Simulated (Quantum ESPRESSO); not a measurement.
# BaLiF3 (Pm-3m): cell and dielectric tensors by ph.x

Aim: the relaxed cell of BaLiF3 (Pm-3m) and its electronic and static dielectric tensors, which screen a charged defect from its periodic copies.

Program: Quantum ESPRESSO 7.5. Level of theory: Quantum ESPRESSO plane-wave DFT, PBEsol, GBRV 1.5 PBEsol potentials. Results are calculated unless marked as measured.

## (1) Starting point

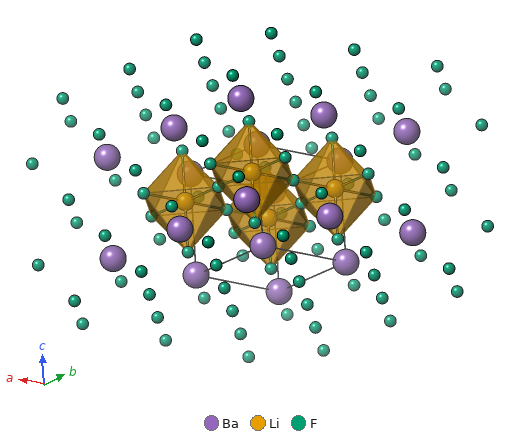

Start, viewed from a free direction; barium purple, lithium orange, fluorine teal. 2×2×1 cells are drawn. Some periodic images of atoms are drawn too.

## (2) Relaxing cell and atoms

Linear response needs a structure at rest, so cell and atoms are relaxed first, and a last SCF run takes the basis of the final cell.

The input, pw.in:

```
&CONTROL
  calculation = 'vc-relax'
  prefix = 'pwscf'
  outdir = './tmp'
  pseudo_dir = './pseudo'
  tprnfor = .true.
  tstress = .true.
  disk_io = 'low'
  nstep = 70
  forc_conv_thr = 0.00019
  etot_conv_thr = 0.0001
/
&SYSTEM
  ibrav = 0
  nat = 5
  ntyp = 3
  ecutwfc = 40
  ecutrho = 324
  nbnd = 21
  occupations = 'fixed'
/
&ELECTRONS
  conv_thr = 5d-09
  electron_maxstep = 100
  mixing_beta = 0.5
/
&IONS
  ion_dynamics = 'bfgs'
/
&CELL
  press_conv_thr = 0.3
/
ATOMIC_SPECIES
Ba   137.3270 ba_pbesol_v1.uspp.F.UPF
Li     6.9400 li_pbesol_v1.4.uspp.F.UPF
F     18.9984 f_pbesol_v1.4.uspp.F.UPF
CELL_PARAMETERS angstrom
   3.9885816000    0.0000000000    0.0000000000
   0.0000000000    3.9885816000    0.0000000000
   0.0000000000    0.0000000000    3.9885816000
ATOMIC_POSITIONS crystal
Ba     0.0000000000    0.0000000000    0.0000000000
Li     0.5000000000    0.5000000000    0.5000000000
F      0.0000000000    0.5000000000    0.5000000000
F      0.5000000000    0.5000000000    0.0000000000
F      0.5000000000    0.0000000000    0.5000000000
K_POINTS automatic
7 7 7 0 0 0
```

Run with:

```sh
$ OMP_NUM_THREADS=1 mpirun -n 4 pw.x -nk 4 -in pw.in > pw.out
```

What it wrote:

```text
[shortened: banners, details of potentials and solvers, and blank lines are left out]
     Message from routine setup:
     using ibrav=0 with symmetry is DISCOURAGED, use correct ibrav instead
     K-points division:     npool     =       4
     G-vector sticks info
     bravais-lattice index     =            0
     lattice parameter (alat)  =       7.5373  a.u.
     unit-cell volume          =     428.2053 (a.u.)^3
     number of atoms/cell      =            5
     number of atomic types    =            3
     number of electrons       =        34.00
     number of Kohn-Sham states=           21
     kinetic-energy cutoff     =      40.0000  Ry
     charge density cutoff     =     324.0000  Ry
     scf convergence threshold =      5.0E-09
     mixing beta               =       0.5000
     number of iterations used =            8  plain     mixing
     energy convergence thresh.=      1.0E-04
     force convergence thresh. =      1.9E-04
     press convergence thresh. =      3.0E-01
     Exchange-correlation= SLA  PW   PSX  PSC
                           (   1   4  10   8   0   0   0)
     nstep                     =           70
     crystal axes: (cart. coord. in units of alat)
               a(1) = (   1.000000   0.000000   0.000000 )
               a(2) = (   0.000000   1.000000   0.000000 )
               a(3) = (   0.000000   0.000000   1.000000 )
     PseudoPot. # 1 for Ba read from file:
     ba_pbesol_v1.uspp.F.UPF
     Pseudo is Ultrasoft + core correction, Zval = 10.0
[...]
PseudoPot. # 2 for Li read from file:
     li_pbesol_v1.4.uspp.F.UPF
     Pseudo is Ultrasoft, Zval =  3.0
     PseudoPot. # 3 for F  read from file:
     f_pbesol_v1.4.uspp.F.UPF
     Pseudo is Ultrasoft, Zval =  7.0
     atomic species   valence    mass     pseudopotential
     Ba               10.00   137.32700     Ba( 1.00)
     Li                3.00     6.94000     Li( 1.00)
     F                 7.00    18.99840     F ( 1.00)
     48 Sym. Ops., with inversion, found
     site n.     atom                  positions (alat units)
         1        Ba     tau(   1) = (   0.0000000   0.0000000   0.0000000  )
         2        Li     tau(   2) = (   0.5000000   0.5000000   0.5000000  )
[...]
number of k points=    20
                       cart. coord. in units 2pi/alat
        k(    1) = (   0.0000000   0.0000000   0.0000000), wk =   0.0058309
        k(    2) = (   0.0000000   0.0000000   0.1428571), wk =   0.0349854
[...]
Dense  grid:    42211 G-vectors     FFT dimensions: (  45,  45,  45)
     Smooth grid:    14771 G-vectors     FFT dimensions: (  32,  32,  32)
     starting charge      33.5354, renormalised to      34.0000
     Self-consistent Calculation
     iteration #  1     ecut=    40.00 Ry     beta= 0.50
     total energy              =    -230.83065044 Ry
     estimated scf accuracy    <       0.22461085 Ry
     iteration #  2     ecut=    40.00 Ry     beta= 0.50
[...]
total energy              =    -230.89796712 Ry
     estimated scf accuracy    <       0.00000059 Ry
     iteration #  8     ecut=    40.00 Ry     beta= 0.50
[...]
k = 0.0000 0.0000 0.0000 (  1839 PWs)   bands (ev):
   -35.2533 -18.6556 -14.6807 -14.3094 -14.3094  -3.6369  -3.6369  -3.6369
     2.9358   2.9358   2.9358   3.9862   3.9862   3.9862   4.8235   4.8235
[...]
k = 0.0000 0.0000 0.1429 (  1823 PWs)   bands (ev):
   -35.2530 -18.6271 -14.6998 -14.3474 -14.3066  -3.6295  -3.6007  -3.6007
     2.9032   2.9032   2.9756   3.8887   3.9420   3.9420   4.6361   4.7612
[...]
[... the bands of further k-points are left out ...]
     highest occupied, lowest unoccupied level (ev):     4.8235   11.3944
!    total energy              =    -230.89796724 Ry
     estimated scf accuracy    <          1.6E-09 Ry
[...]
convergence has been achieved in   8 iterations
     Forces acting on atoms (cartesian axes, Ry/au):
     atom    1 type  1   force =     0.00000000    0.00000000    0.00000000
     atom    2 type  2   force =     0.00000000    0.00000000    0.00000000
[...]
Total force =     0.000000     Total SCF correction =     0.000000
          total   stress  (Ry/bohr**3)                   (kbar)     P=      -14.76
  -0.00010032   0.00000000   0.00000000          -14.76        0.00        0.00
   0.00000000  -0.00010032   0.00000000            0.00      -14.76        0.00
[...]
number of scf cycles    =   1
     number of bfgs steps    =   0
     enthalpy           new  =    -230.8979672433 Ry
     new trust radius        =       0.0103800760 bohr
[...]
new unit-cell volume =    424.99144 a.u.^3 (    62.97723 Ang^3 )
[...]
CELL_PARAMETERS (angstrom)
   3.978577846   0.000000000   0.000000000
   0.000000000   3.978577846   0.000000000
[...]
ATOMIC_POSITIONS (crystal)
Ba               0.0000000000        0.0000000000        0.0000000000
Li               0.5000000000        0.5000000000        0.5000000000
[...]
Self-consistent Calculation
[...]
k = 0.0000 0.0000 0.0000 (  1839 PWs)   bands (ev):
[...]
k = 0.0000 0.0000 0.1437 (  1823 PWs)   bands (ev):
[...]
[... the bands of further k-points are left out ...]
     highest occupied, lowest unoccupied level (ev):     5.0282   11.6247
!    total energy              =    -230.89835837 Ry
[...]
convergence has been achieved in   6 iterations
     Forces acting on atoms (cartesian axes, Ry/au):
[...]
Total force =     0.000000     Total SCF correction =     0.000000
          total   stress  (Ry/bohr**3)                   (kbar)     P=       -0.01
[...]
number of scf cycles    =   3
     number of bfgs steps    =   2
     enthalpy           old  =    -230.8982234053 Ry
     enthalpy           new  =    -230.8983583733 Ry
     CASE: enthalpy          _new < enthalpy          _old
[...]
new trust radius        =       0.0000057819 bohr
[...]
new unit-cell volume =    420.48515 a.u.^3 (    62.30947 Ang^3 )
[...]
CELL_PARAMETERS (angstrom)
[...]
ATOMIC_POSITIONS (crystal)
[...]
Self-consistent Calculation
[...]
c_bands:  1 eigenvalues not converged
[...]
End of self-consistent calculation
          k = 0.0000 0.0000 0.0000 (  1791 PWs)   bands (ev):
   -35.0163 -18.4092 -14.5026 -14.1381 -14.1381  -3.3843  -3.3843  -3.3843
     3.1025   3.1025   3.1025   4.1563   4.1563   4.1563   5.0281   5.0281
[...]
k = 0.0000 0.0000 0.1437 (  1803 PWs)   bands (ev):
   -35.0159 -18.3775 -14.5257 -14.1779 -14.1351  -3.3730  -3.3451  -3.3451
     3.0657   3.0657   3.1416   4.0552   4.1111   4.1111   4.8355   4.9633
[...]
[... the bands of further k-points are left out ...]
     highest occupied, lowest unoccupied level (ev):     5.0281   11.6247
!    total energy              =    -230.89817018 Ry
[...]
The total energy is the sum of the following terms:
     one-electron contribution =     -64.10500462 Ry
     hartree contribution      =      52.62829812 Ry
     xc contribution           =     -58.91538812 Ry
     ewald contribution        =    -160.50607556 Ry
     convergence has been achieved in  10 iterations
     Forces acting on atoms (cartesian axes, Ry/au):
     atom    1 type  1   force =     0.00000000    0.00000000    0.00000000
     atom    2 type  2   force =     0.00000000    0.00000000    0.00000000
[...]
Total force =     0.000000     Total SCF correction =     0.000000
          total   stress  (Ry/bohr**3)                   (kbar)     P=       -0.81
  -0.00000548   0.00000000   0.00000000           -0.81        0.00        0.00
   0.00000000  -0.00000548   0.00000000            0.00       -0.81        0.00
[...]
JOB DONE.
```

Run time: 21 s. Hardware: 4 MPI ranks of Arm Neoverse V1, shared host; peak memory 0.58 GiB.

The volume goes from 63.45 to 62.31 Å³, a change of -1.8 %.

## (3) Response to a field and to displacements

After an SCF run on the relaxed cell, ph.x solves the response to a uniform field (electronic tensor, Born charges) and to each displacement at the zone centre; dynmat.x imposes the sum rule and adds the polar modes' share, which gives the static tensor.

The input, pw.in:

```
&CONTROL
  calculation = 'scf'
  prefix = 'pwscf'
  outdir = './tmp'
  pseudo_dir = './pseudo'
  tprnfor = .true.
  disk_io = 'low'
/
&SYSTEM
  ibrav = 0
  nat = 5
  ntyp = 3
  ecutwfc = 40
  ecutrho = 324
  nbnd = 21
  occupations = 'fixed'
/
&ELECTRONS
  conv_thr = 5d-09
  electron_maxstep = 100
  mixing_beta = 0.5
/
ATOMIC_SPECIES
Ba   137.3270 ba_pbesol_v1.uspp.F.UPF
Li     6.9400 li_pbesol_v1.4.uspp.F.UPF
F     18.9984 f_pbesol_v1.4.uspp.F.UPF
CELL_PARAMETERS angstrom
   3.9644658929    0.0000000000    0.0000000000
   0.0000000000    3.9644658929    0.0000000000
   0.0000000000    0.0000000000    3.9644658929
ATOMIC_POSITIONS crystal
Ba     0.0000000000    0.0000000000    0.0000000000
Li     0.5000000000    0.5000000000    0.5000000000
F      0.0000000000    0.5000000000    0.5000000000
F      0.5000000000    0.5000000000    0.0000000000
F      0.5000000000    0.0000000000    0.5000000000
K_POINTS automatic
6 6 6 0 0 0
```

The input, ph.in:

```
dielectric tensors
&INPUTPH
  prefix = 'pwscf'
  outdir = './tmp'
  tr2_ph = 1d-15
  epsil = .true.
  trans = .true.
  fildyn = 'dyn'
  alpha_mix(1) = 0.5
/
0.0 0.0 0.0
```

The input, dynmat.in:

```
&INPUT
  fildyn = 'dyn'
  asr = 'crystal'
  lperm = .true.
/
```

Run with:

```sh
$ OMP_NUM_THREADS=1 mpirun -n 4 pw.x -nk 4 -in pw.in > pw.out
$ OMP_NUM_THREADS=1 mpirun -n 4 ph.x -nk 4 -in ph.in > ph.out
$ OMP_NUM_THREADS=1 dynmat.x -in dynmat.in > dynmat.out
```

What it wrote:

```text
[shortened: banners, details of potentials and solvers, and blank lines are left out]
[banner, memory and clock lines left out]
     ./tmp/pwscf.save/
     IMPORTANT: XC functional enforced from input :
     Exchange-correlation= PBESOL
                           (   1   4  10   8   0   0   0)
     Any further DFT definition will be discarded
     Please, verify this is what you really want
     G-vector sticks info
     Number and degeneracy of irreps per q-point
       N         xq(1)         xq(2)         xq(3)   N irreps
       1   0.000000000   0.000000000   0.000000000       5
        3   3   3   3   3
     Calculation of q =    0.0000000   0.0000000   0.0000000
     dielectric tensors
     bravais-lattice index     =            0
     lattice parameter (alat)  =       7.4918  a.u.
     unit-cell volume          =     420.4851 (a.u.)^3
     number of atoms/cell      =            5
     number of atomic types    =            3
     kinetic-energy cut-off    =      40.0000  Ry
     charge density cut-off    =     324.0000  Ry
     convergence threshold     =      1.0E-15
     beta                      =       0.5000
     number of iterations used =            4
     Exchange-correlation= PBESOL
                           (   1   4  10   8   0   0   0)
     crystal axes: (cart. coord. in units of alat)
               a(1) = (  1.0000  0.0000  0.0000 )
               a(2) = (  0.0000  1.0000  0.0000 )
               a(3) = (  0.0000  0.0000  1.0000 )
     Atoms inside the unit cell:
     site n.  atom      mass           positions (alat units)
        1  Ba    137.3270   tau(    1) = (    0.00000    0.00000    0.00000  )
        2  Li      6.9400   tau(    2) = (    0.50000    0.50000    0.50000  )
        3  F      18.9984   tau(    3) = (    0.00000    0.50000    0.50000  )
        4  F      18.9984   tau(    4) = (    0.50000    0.50000    0.00000  )
        5  F      18.9984   tau(    5) = (    0.50000    0.00000    0.50000  )
     Computing dynamical matrix for
                    q = (   0.0000000   0.0000000   0.0000000 )
     49 Sym.Ops. (with q -> -q+G )
     G cutoff =  460.6302  (  41395 G-vectors)     FFT grid: ( 45, 45, 45)
     G cutoff =  227.4717  (  14363 G-vectors)  smooth grid: ( 32, 32, 32)
     number of k points=    20
                       cart. coord. in units 2pi/alat
        k(    1) = (   0.0000000   0.0000000   0.0000000), wk =   0.0092593
[... left out ...]
     PseudoPot. # 1 for Ba read from file:
     ba_pbesol_v1.uspp.F.UPF
     Pseudo is Ultrasoft + core correction, Zval = 10.0
[...]
PseudoPot. # 2 for Li read from file:
     li_pbesol_v1.4.uspp.F.UPF
     Pseudo is Ultrasoft, Zval =  3.0
     PseudoPot. # 3 for F  read from file:
     f_pbesol_v1.4.uspp.F.UPF
     Pseudo is Ultrasoft, Zval =  7.0
     Mode symmetry, O_h (m-3m)  point group:
     Electric field:
     Dielectric constant
     Born effective charges as d Force / d E
     Atomic displacements:
     There are    5 irreducible representations
     Representation     1      3 modes -  To be done
     Representation     2      3 modes -  To be done
     Representation     3      3 modes -  To be done
[... left out ...]
           atom    3  F     Mean Z*:       -1.26916
      Ex  (       -1.02627        0.00000        0.00000 )
      Ey  (        0.00000       -1.39060        0.00000 )
      Ez  (        0.00000        0.00000       -1.39060 )
           atom    4  F     Mean Z*:       -1.26916
      Ex  (       -1.39060        0.00000        0.00000 )
      Ey  (        0.00000       -1.39060        0.00000 )
      Ez  (        0.00000        0.00000       -1.02627 )
           atom    5  F     Mean Z*:       -1.26916
      Ex  (       -1.39060        0.00000        0.00000 )
      Ey  (        0.00000       -1.02627        0.00000 )
      Ez  (        0.00000        0.00000       -1.39060 )
          Effective charges Sum: Mean:        0.01238
              0.01238        0.00000        0.00000
[... left out ...]
          Effective charges (d Force / dE) in cartesian axis with asr applied:
           atom    1  Ba    Mean Z*:        2.77116
      E*x (        2.77116        0.00000        0.00000 )
      E*y (        0.00000        2.77116        0.00000 )
      E*z (        0.00000        0.00000        2.77116 )
           atom    2  Li    Mean Z*:        1.04374
      E*x (        1.04374        0.00000        0.00000 )
      E*y (        0.00000        1.04374        0.00000 )
      E*z (        0.00000        0.00000        1.04374 )
           atom    3  F     Mean Z*:       -1.27163
      E*x (       -1.02875        0.00000        0.00000 )
      E*y (        0.00000       -1.39307        0.00000 )
      E*z (        0.00000        0.00000       -1.39307 )
           atom    4  F     Mean Z*:       -1.27163
      E*x (       -1.39307        0.00000        0.00000 )
      E*y (        0.00000       -1.39307        0.00000 )
      E*z (        0.00000        0.00000       -1.02875 )
           atom    5  F     Mean Z*:       -1.27163
      E*x (       -1.39307        0.00000        0.00000 )
      E*y (        0.00000       -1.02875        0.00000 )
      E*z (        0.00000        0.00000       -1.39307 )
     Representation #   1 modes #   1   2   3
     Self-consistent Calculation
[... left out ...]
     Self-consistent Calculation
[... left out ...]
          Dielectric constant in cartesian axis
          (       2.676867615       0.000000000       0.000000000 )
          (       0.000000000       2.676867615       0.000000000 )
          (       0.000000000       0.000000000       2.676867615 )
[... left out ...]
     freq (    1) =       0.263244 [THz] =       8.780887 [cm-1]
     freq (    2) =       0.263244 [THz] =       8.780887 [cm-1]
     freq (    3) =       0.263244 [THz] =       8.780887 [cm-1]
     freq (    4) =       3.985693 [THz] =     132.948418 [cm-1]
     freq (    5) =       3.985693 [THz] =     132.948418 [cm-1]
     freq (    6) =       3.985693 [THz] =     132.948418 [cm-1]
     freq (    7) =       5.567709 [THz] =     185.718780 [cm-1]
     freq (    8) =       5.567709 [THz] =     185.718780 [cm-1]
     freq (    9) =       5.567709 [THz] =     185.718780 [cm-1]
     freq (   10) =       9.602170 [THz] =     320.293906 [cm-1]
     freq (   11) =       9.602170 [THz] =     320.293906 [cm-1]
     freq (   12) =       9.602170 [THz] =     320.293906 [cm-1]
     freq (   13) =      11.549747 [THz] =     385.258086 [cm-1]
     freq (   14) =      11.549747 [THz] =     385.258086 [cm-1]
     freq (   15) =      11.549747 [THz] =     385.258086 [cm-1]
[... left out ...]
     freq (   1-   3) =          8.8  [cm-1]   --> T_1u G_15  G_4- I
     freq (   4-   6) =        132.9  [cm-1]   --> T_1u G_15  G_4- I
     freq (   7-   9) =        185.7  [cm-1]   --> T_2u G_25  G_5-
     freq (  10-  12) =        320.3  [cm-1]   --> T_1u G_15  G_4- I
     freq (  13-  15) =        385.3  [cm-1]   --> T_1u G_15  G_4- I
```

It took 2.9 min on 4 MPI ranks; peak memory 0.44 GiB.

dynmat.x ends with

```
# mode   [cm-1]    [THz]      IR
    1     -0.00   -0.0000    0.0000
    2     -0.00   -0.0000    0.0000
    3      0.00    0.0000    0.0000
    4    132.52    3.9728    5.3137
    5    132.52    3.9728    5.3137
    6    132.52    3.9728    5.3137
    7    185.72    5.5677    0.0000
    8    185.72    5.5677    0.0000
    9    185.72    5.5677    0.0000
   10    320.25    9.6007    0.5258
   11    320.25    9.6007    0.5258
   12    320.25    9.6007    0.5258
   13    384.04   11.5132    5.0707
   14    384.04   11.5132    5.0707
   15    384.04   11.5132    5.0707

Electronic dielectric permittivity tensor (relative, adimensional)
         2.676868    0.000000    0.000000
         0.000000    2.676868    0.000000
         0.000000    0.000000    2.676868

 ... with zone-center polar mode contributions
        14.386421   -0.000000   -0.000000
        -0.000000   14.386421   -0.000000
        -0.000000   -0.000000   14.386421
```

Electronic dielectric tensor:

```
2.68 0.00 0.00
0.00 2.68 0.00
0.00 0.00 2.68
```

Static dielectric tensor:

```
14.39  0.00  0.00
 0.00 14.39  0.00
 0.00  0.00 14.39
```

Optical modes at the zone centre without the long-range field (cm⁻¹): 133, 133, 133, 186, 186, 186, 320, 320, 320, 384, 384, 384.

## (4) What came out

| Property | Result |
| --- | --- |
| electronic dielectric constant, mean | 2.68 |
| static dielectric constant, mean | 14.39 |
| lowest optical mode | 133 cm⁻¹ |
| highest optical mode without the long-range field | 384 cm⁻¹ |

The electrons alone screen by 2.68 on average and the ions raise this to 14.39, so the ions give 81 % of the static constant. All optical modes are real, so the cell is stable against zone-centre distortions; other wavevectors weren't tested. A semilocal functional tends to give too large an electronic constant, the mesh wasn't converged for it, and all is harmonic and at 0 K.

[Logs are printed without paths, hosts, clocks, repeated set-up lines and the standing remarks that a program may print on its own settings, such as how far it seeks lower states.]

[Hosts, paths, dates, database ids (printed as entryN), source tags and the programs' standing remarks are cut or masked in the printed files.]
